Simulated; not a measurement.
**MoW15S32: single-point calculation (part 1 of 2)**

- system: MoW15S32 (defect cell, 48 atoms in the cell)
- method: DFT PBE, scalar-relativistic, plane waves, PAW, spin-polarised

The structure derives from a Materials Project entry.

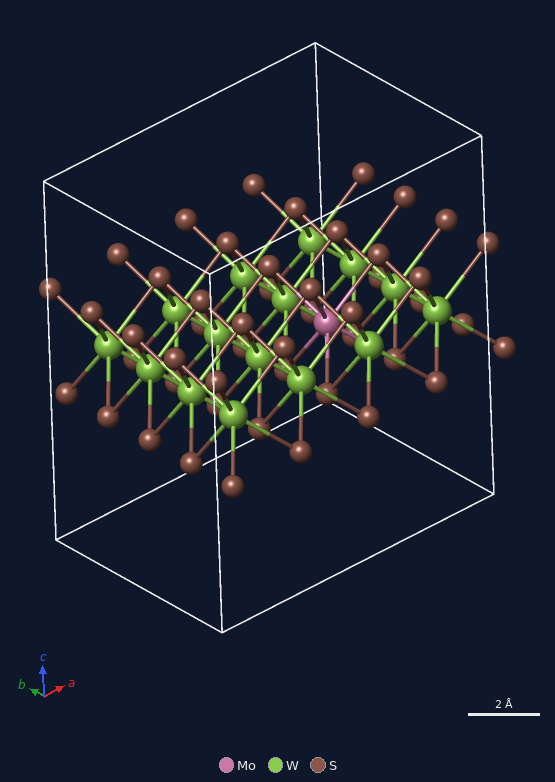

*The structure (ball-and-stick view of the cell of the calculation, with the vacuum cut short, seen slightly off an axis; bonded neighbours outside the cell are drawn too). An atom can appear more than once, as a periodic image.*

Near neighbours in the periodic cell (some may lie outside the picture): Mo has 6 S at 2.42 Å; W has 6 S at 2.41 to 2.42 Å; S has 3 W at 2.41 to 2.42 Å; S has 1 Mo at 2.42 Å and 2 W at 2.41 Å.

Key numbers:

| quantity | value |
| --- | --- |
| outcome | converged |
| electrons treated | 416 |
| free energy | −189635.2485 eV |
| Fermi energy | 1.362 eV |
| gap on the k-point mesh | 2.22 eV |
| net moment of the cell | 0.00 μB |
| integrated absolute moment | 0.00 μB |
| largest force (length of the vector) | 0.030 eV/Å |
| hardware | 4 threads of Arm Neoverse N1, 98 GiB of memory available, shared host |
| wall time | 7.4 min (CPU time 29 min) |
| peak memory | 3.7 GiB |

The program warns: some starting moments were not kept. Spin–orbit coupling is left out, which matters for W.

The input:
```yaml
crystal:
  lattice:
    - [6.367032, 11.028024, 0.0]
    - [12.734065, 0.0, 0.0]
    - [1.591758, 2.757006, -16.950578]
  atoms:
    - { symbol: Mo, position: [0.6664674991, 0.4167339671, 3.84611e-05], spin: 0.2 }
    - { symbol: W, position: [0.9164875639, 0.4164392432, 4.19042e-05] }
    - { symbol: W, position: [0.9165679386, 0.1670824414, 2.9029e-05] }
    - { symbol: W, position: [0.1664578584, 0.9167785889, 7.60314e-05] }
    - { symbol: W, position: [0.4164438327, 0.916942066, 3.54915e-05] }
    - { symbol: W, position: [0.6665231274, 0.9167749255, 5.28213e-05] }
    - { symbol: W, position: [0.9164701948, 0.9168360831, 0.0001052858] }
    - { symbol: W, position: [0.4168481438, 0.6667172454, 6.62858e-05] }
    - { symbol: W, position: [0.6662147217, 0.6668657206, -1.7355e-06] }
    - { symbol: W, position: [0.9164885084, 0.6665993216, -6.415e-07] }
    - { symbol: W, position: [0.1665318302, 0.4167747298, -2.6676e-06] }
    - { symbol: W, position: [0.4168526823, 0.4162900109, 0.0001259682] }
    - { symbol: W, position: [0.1666591799, 0.1666843339, -6.24227e-05] }
    - { symbol: W, position: [0.4164887227, 0.1666752204, 1.1676e-05] }
    - { symbol: W, position: [0.6662242562, 0.1670244697, 9.55552e-05] }
    - { symbol: W, position: [0.1667362055, 0.6665483376, 5.75047e-05] }
    - { symbol: S, position: [0.8098772652, 0.5833227327, 0.0925275538] }
    - { symbol: S, position: [0.059972047, 0.583399504, 0.092615243] }
    - { symbol: S, position: [0.0601160704, 0.3333371574, 0.0925424818] }
    - { symbol: S, position: [0.3099774425, 0.0835124939, 0.0926490731] }
    - { symbol: S, position: [0.5599415669, 0.0834160721, 0.0926195557] }
    - { symbol: S, position: [0.8099834838, 0.0837442845, 0.0925236422] }
    - { symbol: S, position: [0.060168137, 0.0834650352, 0.0926297144] }
    - { symbol: S, position: [0.5598896801, 0.8335748089, 0.0926274048] }
    - { symbol: S, position: [0.8101300435, 0.8333029889, 0.092577242] }
    - { symbol: S, position: [0.0600385591, 0.8333632181, 0.092620783] }
    - { symbol: S, position: [0.3103854872, 0.5831998998, 0.0925859662] }
    - { symbol: S, position: [0.5600991049, 0.5835640674, 0.0924683577], spin: 0.2 }
    - { symbol: S, position: [0.3099775205, 0.3332618586, 0.0926284928] }
    - { symbol: S, position: [0.5600550054, 0.3332807133, 0.0925978196], spin: 0.2 }
    - { symbol: S, position: [0.8102793066, 0.3333283998, 0.0924276951], spin: 0.2 }
    - { symbol: S, position: [0.3100989745, 0.8334464516, 0.0926342046] }
    - { symbol: S, position: [0.6062588669, 0.5835869488, 0.9076142966], spin: 0.2 }
    - { symbol: S, position: [0.8561487369, 0.583255292, 0.9075376173] }
    - { symbol: S, position: [0.8563471221, 0.3333984248, 0.9075379626], spin: 0.2 }
    - { symbol: S, position: [0.1064193852, 0.0834547224, 0.907467671] }
    - { symbol: S, position: [0.3563972971, 0.083431214, 0.9073140717] }
    - { symbol: S, position: [0.606319367, 0.0834358944, 0.9074669815] }
    - { symbol: S, position: [0.8562223314, 0.0836640624, 0.9076028813] }
    - { symbol: S, position: [0.3563343521, 0.8334351825, 0.90750623] }
    - { symbol: S, position: [0.6061978402, 0.8336200008, 0.9074227074] }
    - { symbol: S, position: [0.8564075618, 0.8333871803, 0.9074870983] }
    - { symbol: S, position: [0.1063064746, 0.5834699478, 0.9074079929] }
    - { symbol: S, position: [0.3566953586, 0.5831341282, 0.9075834617] }
    - { symbol: S, position: [0.1062970858, 0.3335108005, 0.9074183276] }
    - { symbol: S, position: [0.3563480903, 0.3333104529, 0.9074481996] }
    - { symbol: S, position: [0.6062331034, 0.3332837878, 0.9076256996], spin: 0.2 }
    - { symbol: S, position: [0.1063006805, 0.8333795353, 0.9075325379] }
magnetization:
  spin_polarized: true
basis:
  ecutwfc: 420
  fft_grid_basis: typed
kpoints:
  mp_grid: { grid: [1, 1, 1] }
hamiltonian:
  xc: pbe
  pseudopotentials: { kind: paw }
scf:
  occupations: { method: gaussian, width: 0.05 }
output:
  forces: true
  stress: false
  eigenvalues: true
  bader: true
  write_density: true
  volumetric_format: npy
  populations: true
```

Command:
```bash
dft run input.yaml --threads 4 --pin off --max-ram 10240MiB --backend cpu --events-out ev --progress --plain --runs-dir out
```

The program's output:
```
Engine: dft, aarch64-unknown-linux-gnu
Pseudopotentials: kind: paw
Pseudopotential: Mo, paw, valence charge 14, recommended cutoff 420 eV (normal), Mo.paw
Pseudopotential: W, paw, valence charge 14, recommended cutoff 420 eV (normal), W.paw
Pseudopotential: S, paw, valence charge 6, recommended cutoff 420 eV (normal), S.paw
Functional definition: PBE
  parameter kappa = 0.804
  parameter beta = 0.06672455060314922
  exchange = pbe_x(kappa = kappa, mu = beta*pi^2/3)
  correlation = pbe_c(beta = beta)
Crystal: 48 atoms, lattice volume = 2380.396 Å³
Basis set: ecut = 420 eV, 46563 PW (Γ), exchange–correlation on 180×180×240 points (8 copies of the dense FFT grid, shifted against one another)
Bands: 257, of which v1, the nominal top of the filled ones, is band 208 counted from 1 (207 counted from 0)
Symmetry: 1 space group operations
Space group: P1 (ITA 1), of the structure as read, at distance tolerance 1.3e-4 Å
Magnetic group: BNS 1.1 (UNI 1), of the structure as read, at distance tolerance 1.3e-4 Å
k-points: 1
Non-local potential: Mo, projectors of the file, l = 0: 3, l = 1: 2, l = 2: 2, l = 3: 1
Non-local potential: W, projectors of the file, l = 0: 3, l = 1: 2, l = 2: 2, l = 3: 1
Non-local potential: S, projectors of the file, l = 0: 2, l = 1: 2, l = 2: 2
PAW form: soft (Blöchl's): semilocal exchange-correlation on the pseudo side does not see the compensation charge
PAW one-centre angular grid: Mo, 590 points (default); XC on 64 Gauss nodes
PAW one-centre angular grid: W, 590 points (default); XC on 64 Gauss nodes
PAW one-centre angular grid: S, 110 points (default); XC on 64 Gauss nodes
Initial density: superposition of atomic densities (neutral atoms: chi_scale 0, normalization atom)
Starting moments: Σ|m| = 1.4 μB on 7 of 48 sites
Initial wavefunctions: pseudopotential atomic-orbital guess
Functional: x = pbe(κ = 0.804, μ = 0.2195149727645171), c = pbe(β = 0.06672455060314922)
SCF iter   1: F=—  HF=-189638.172500 eV  |F-HF|=—  |Δ(HF+E_count)|=         —  Δρ=1.45e-2 (↑1.45e-2 ↓1.45e-2)  dr2=2.41e1  dr2_m=4.69e-2  M=0.000 μB ∫|m|=0.157 μB  β_m=0.30  ethr=3.10e-3  ⟨swp⟩=8.0  Hψ=2404  notcnv=0
Mixer restart at iter 1: flushing history
preconditioner: auto → Resta (q_TF=auto, 2.040 Å⁻¹)  ε∞=3.2  [insulator: Δε(μ)=2.230 eV  Ē_g=8.613 eV  σ=0.050 eV  W_gap=1.00  n_scr=334 (ndim 8)  ℏωp=12.9 eV  f_vac=0.599  D(μ)=0.00/eV (n_scr^D=0)  ε∞_Penn≈3.2  vacuum switching on, ρ_ref=5.4e-3 e/Å³]
spin=Collinear: Resta preconditioning applied to the charge; magnetization (m = ρ↑ − ρ↓) channel mixes plain (no charge-response kernel on spin).
SCF iter   2: F=—  HF=-189635.428661 eV  |F-HF|=—  |Δ(HF+E_count)|=    2.74e0  Δρ=8.84e-3 (↑8.74e-3 ↓8.84e-3)  dr2=8.11e0  dr2_m=2.42e-2  M=0.000 μB ∫|m|=0.115 μB  β_m=0.46  ethr=3.10e-3  ⟨swp⟩=3.0  Hψ=928  notcnv=0  defer=62
SCF iter   3: F=—  HF=-189635.036142 eV  |F-HF|=—  |Δ(HF+E_count)|=   3.93e-1  Δρ=3.50e-3 (↑3.42e-3 ↓3.50e-3)  dr2=9.09e-1  dr2_m=3.44e-3  M=0.000 μB ∫|m|=0.053 μB  β_m=0.52  ethr=1.95e-3  ⟨swp⟩=3.0  Hψ=788  notcnv=0  defer=62
SCF iter   4: F=—  HF=-189635.243980 eV  |F-HF|=—  |Δ(HF+E_count)|=   2.08e-1  Δρ=1.13e-3 (↑1.13e-3 ↓1.13e-3)  dr2=1.31e-1  dr2_m=2.40e-4  M=0.000 μB ∫|m|=0.022 μB  β_m=0.62  ethr=2.18e-4  ⟨swp⟩=3.0  Hψ=912  notcnv=0  defer=70
SCF iter   5: F=—  HF=-189635.254527 eV  |F-HF|=—  |Δ(HF+E_count)|=   1.05e-2  Δρ=5.57e-4 (↑5.44e-4 ↓5.57e-4)  dr2=7.64e-2  dr2_m=8.50e-6  M=0.000 μB ∫|m|=0.009 μB  β_m=0.54  ethr=3.15e-5  ⟨swp⟩=2.0  Hψ=928  notcnv=0  defer=70
SCF iter   6: F=—  HF=-189635.247245 eV  |F-HF|=—  |Δ(HF+E_count)|=   7.28e-3  Δρ=2.24e-4 (↑2.24e-4 ↓2.18e-4)  dr2=1.20e-2  dr2_m=2.59e-6  M=0.000 μB ∫|m|=0.005 μB  β_m=0.52  ethr=1.84e-5  ⟨swp⟩=2.0  Hψ=698  notcnv=0  defer=70
SCF iter   7: F=—  HF=-189635.247507 eV  |F-HF|=—  |Δ(HF+E_count)|=   2.61e-4  Δρ=1.03e-4 (↑1.03e-4 ↓1.03e-4)  dr2=1.72e-3  dr2_m=1.18e-6  M=0.000 μB ∫|m|=0.004 μB  β_m=0.63  ethr=2.88e-6  ⟨swp⟩=2.0  Hψ=768  notcnv=0  defer=70
SCF iter   8: F=—  HF=-189635.248458 eV  |F-HF|=—  |Δ(HF+E_count)|=   9.51e-4  Δρ=3.65e-5 (↑3.60e-5 ↓3.65e-5)  dr2=2.36e-4  dr2_m=1.07e-7  M=0.000 μB ∫|m|=0.001 μB  β_m=0.67  ethr=4.13e-7  ⟨swp⟩=2.0  Hψ=802  notcnv=0  defer=70
SCF iter   9: F=—  HF=-189635.248505 eV  |F-HF|=—  |Δ(HF+E_count)|=   4.68e-5  Δρ=2.73e-5 (↑2.71e-5 ↓2.73e-5)  dr2=2.16e-4  dr2_m=1.07e-8  M=0.000 μB ∫|m|=0.001 μB  β_m=0.55  ethr=5.68e-8  ⟨swp⟩=2.0  Hψ=762  notcnv=0  defer=70
SCF iter  10: F=—  HF=-189635.248479 eV  |F-HF|=—  |Δ(HF+E_count)|=   2.55e-5  Δρ=7.35e-6 (↑7.35e-6 ↓7.31e-6)  dr2=6.60e-6  dr2_m=3.55e-9  M=0.000 μB ∫|m|=0.000 μB  β_m=0.62  ethr=5.18e-8  ⟨swp⟩=2.0  Hψ=702  notcnv=0  defer=70
SCF iter  11: F=—  HF=-189635.248485 eV  |F-HF|=—  |Δ(HF+E_count)|=   5.41e-6  Δρ=2.90e-6 (↑2.90e-6 ↓2.87e-6)  dr2=1.42e-6  dr2_m=8.38e-10  M=0.000 μB ∫|m|=0.000 μB  β_m=0.68  ethr=1.59e-9  ⟨swp⟩=2.0  Hψ=790  notcnv=0  defer=70
SCF iter  12: F=—  HF=-189635.248485 eV  |F-HF|=—  |Δ(HF+E_count)|=   6.77e-7  Δρ=2.05e-6 (↑2.01e-6 ↓2.05e-6)  dr2=1.62e-6  dr2_m=1.35e-10  M=0.000 μB ∫|m|=0.000 μB  β_m=0.56  ethr=3.41e-10  ⟨swp⟩=2.0  Hψ=900  notcnv=0  defer=70
SCF iter  13: F=—  HF=-189635.248485 eV  |F-HF|=—  |Δ(HF+E_count)|=   1.03e-7  Δρ=7.69e-7 (↑7.69e-7 ↓7.54e-7)  dr2=1.22e-7  dr2_m=6.32e-11  M=0.000 μB ∫|m|=0.000 μB  β_m=0.57  ethr=3.41e-10  ⟨swp⟩=2.0  Hψ=706  notcnv=0  defer=70
SCF iter  14: F=-189635.248485 eV  HF=-189635.248485 eV  |F-HF|=1.18e-8  |Δ(HF+E_count)|=   1.04e-8  Δρ=3.60e-7 (↑3.60e-7 ↓3.39e-7)  dr2=2.27e-8  dr2_m=1.37e-11  M=0.000 μB ∫|m|=0.000 μB  ethr=2.40e-11  ⟨swp⟩=11.0  Hψ=2447  notcnv=0
SCF 1 converged in 14 iterations: F = -189635.248485 eV  dr2 = 2.27e-8
  greatest PAW one-centre occupation: 1.000 electrons in one spin orbital (limit 2), on the W atom at site 11 (counted from 0), in its partial waves of l = 0
```

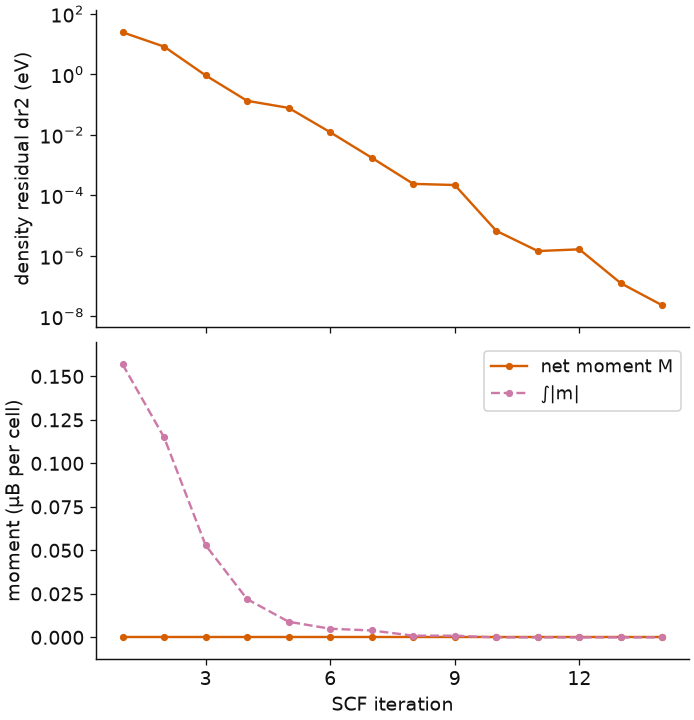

*Convergence of the self-consistent field: density residual dr2 and magnetic moment against the SCF iteration.*

The residual falls almost steadily, with no more than small rises. The net moment stays at 0.0 μB per cell, and ∫|m| falls to zero.

```
iteration 14: the least curvature of the free energy that was read at this close is 0.550 (0.648 in the run's own bands): not negative
WARN: the starting moments were not kept: the SCF closed with an absolute magnetisation of 2.5e-5 μB, where they sum to 1.4 μB in size (7 sites). That is at most 0.1 of that sum. Measured as dr2_m measures the in/out step, that magnetisation stands 7.5e-12 eV from none, at or under the dr2_threshold of 1.0e-7 eV: it is no larger than a step whose dr2_m would equal this threshold. The system may hold no moment; this SCF shows only that its start led to no more than that. To try another start: raise the starting moments (crystal.atoms[].spin, magnetization.per_species, magnetization.initial_magnetization, or on a non-collinear deck that types none of these the spinor_matrix: blocks that start its atoms; where the total moment is fixed, keep their sum and leave initial_magnetization as it is; typed ones take the place of any that the run laid by itself, positive ones on a crystal's lanthanoids without a Hubbard term where scf.initial_density.shell_occupations: [] is typed) or, if the notice of its spin-set hold's release reads "site moments contracting" or "site moments show no strong build", lengthen the hold (scf.mixing.spin_hold: { on: { confirm: 4 } }). Each may lead to a state that holds a moment. A second SCF, from the converged charge density, with the starting moments and any scf.initial_density.shell_occupations laid on it anew, would have followed, and was not run: the deck does not ask for one (magnetization.retry_lost_moments is false, the default). To let it run, set magnetization.retry_lost_moments: true and run the deck again, where that key's refused combinations let it; where memory then withholds it, that run's warning says so.
SCF converged after 14 iterations
Magnetization: 0.0000 μB (208.0000 up, 208.0000 down)
Absolute magnetization: 0.0000 μB (∫|ρ↑−ρ↓|, with the PAW one-centre terms)
Spin contamination: 0.0000 ħ² per cell (⟨S²⟩ above its minimum at these occupations)
Per-site moments (μB) at R_I (Å): [(1.7326812836139366e-6, 0.9965896476398728), (-1.0114927127271138e-6, 0.9945113410521639), (-1.0287656470862856e-6, 0.9946505069970287), (2.448834878896665e-7, 0.9968514927154786), (5.094749983794736e-7, 0.9967313696478224), (2.3775056826993825e-7, 0.9967808582144339), (3.523785553724864e-7, 0.9967423985872043), (-1.0193644372965263e-6, 0.9950309356946524), (-1.0742943317291972e-6, 0.9948767244264682), (3.8693143274460394e-7, 0.996851448955287), (2.1492120581464789e-7, 0.996831858499736), (-9.932951029368577e-7, 0.995144718762492), (4.5290389781857014e-7, 0.9961534107516953), (4.5497921186197806e-7, 0.9966642629643406), (-1.0325291255152802e-6, 0.9950200355086324), (3.635172335426167e-7, 0.9970505869004574), (2.387401731952189e-7, 0.9970025516805658), (-1.0090062556351211e-7, 0.9969565389704798), (5.529077366205425e-8, 0.9968707943837334), (-1.0199694474863437e-7, 0.9966642629643406), (6.374651879334629e-8, 0.9967808582144339), (2.3567213832349302e-7, 0.9969312507144373), (6.125937277085286e-8, 0.996878654906019), (5.997609617384573e-8, 0.9967313696478224), (-1.0271358118709529e-7, 0.9967457931102157), (-1.0363997338550423e-7, 0.9967423985872043), (2.352225277665125e-7, 0.9970923195478362), (6.459376493114337e-8, 0.9950309356946524), (5.7061038020175686e-8, 0.9968196143247775), (5.2082987245076115e-8, 0.9951567613752749), (6.837380142544703e-8, 0.9945113410521639), (5.2425358117657465e-8, 0.9970915361976866), (6.416993029720142e-8, 0.9948767244264682), (2.3814615428722122e-7, 0.996851448955287), (6.75099629277439e-8, 0.9953128146424162), (5.94621998905301e-8, 0.9961534107516953), (-9.876242196342765e-8, 0.9968347523957227), (6.352145263364044e-8, 0.9968652724229146), (2.378182924079667e-7, 0.9969369244549674), (5.436947914504745e-8, 0.9969829030317223), (5.499058762496317e-8, 0.9968502614522201), (-1.0165131844926391e-7, 0.9970416395245104), (-1.009996643088619e-7, 0.9969933276749693), (2.3314696726711004e-7, 0.9970505869004574), (5.84782811851226e-8, 0.9968442782178785), (5.62410959926651e-8, 0.9967454269426653), (5.1648225369834526e-8, 0.9950200355086324), (-1.048797026863037e-7, 0.9968514927154786)]
Free energy (F): -189635.248485 eV
Harris-Foulkes:  -189635.248485 eV  (|F-HF|=1.18e-8)
Internal energy: -189635.248485 eV  (E = F + TS)
E sigma→0 (E₀):  -189635.248485 eV
Fermi energy:    1.362356 eV
```
